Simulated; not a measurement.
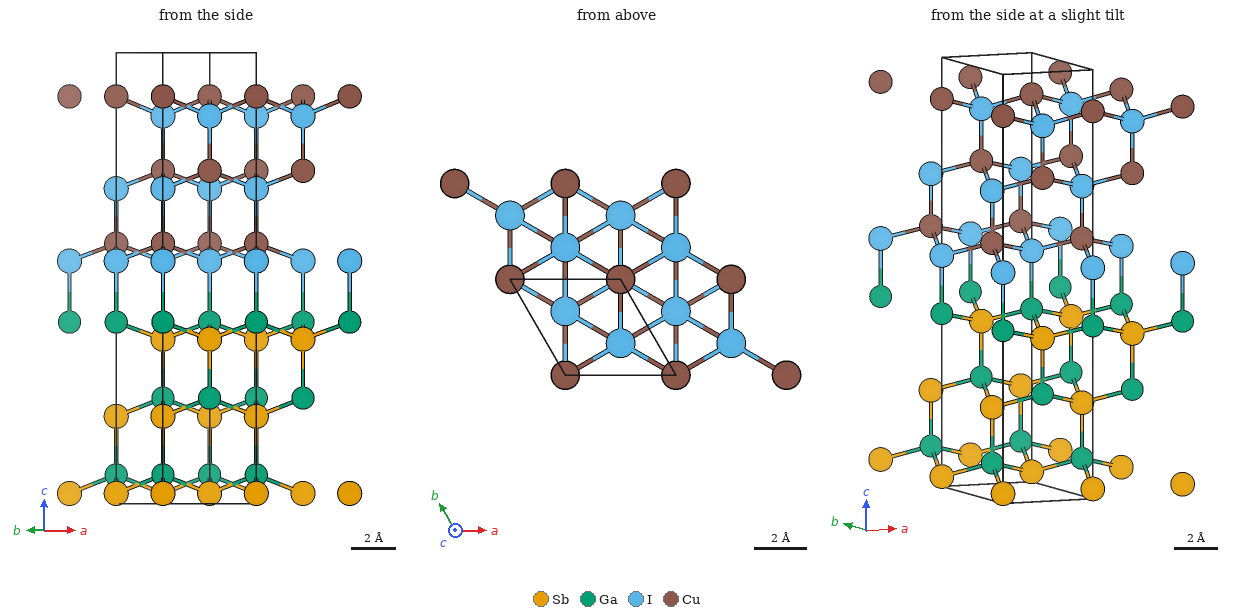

A ball-and-stick picture of a periodic stack of two materials, seen from the side, from above and from the side at a slight tilt; the box is the simulation cell in a reduced setting, and 2×2 cells are drawn in the plane (a layer on the cell's face shows at both ends).

### Name the layers and the planes on which they meet.

GaSb (1 1 1) (F-43m, 6 atoms) and CuI (1 1 1) (F-43m, 6 atoms).

### Give the in-plane cell and the period of the stack.

The in-plane vectors are 4.32 and 4.32 Å long, those of GaSb, to which CuI is strained; the stack repeats after 20.9 Å.

The atoms and the stacking vector were relaxed with DFT PBEsol, scalar-relativistic, plane waves, PAW, the in-plane cell held. The two parents, named as they started, are listed structures, not always the stable forms, and thin layers can change their stacking on relaxation.

Timing: the PBEsol cell relaxation behind this (12 atoms in its input) needed 8.1 min (wall time) on 2 threads of Intel Xeon 6975P-C (Granite Rapids), with a peak memory of 1.8 GiB. The host was shared with other jobs. The program was a development build.
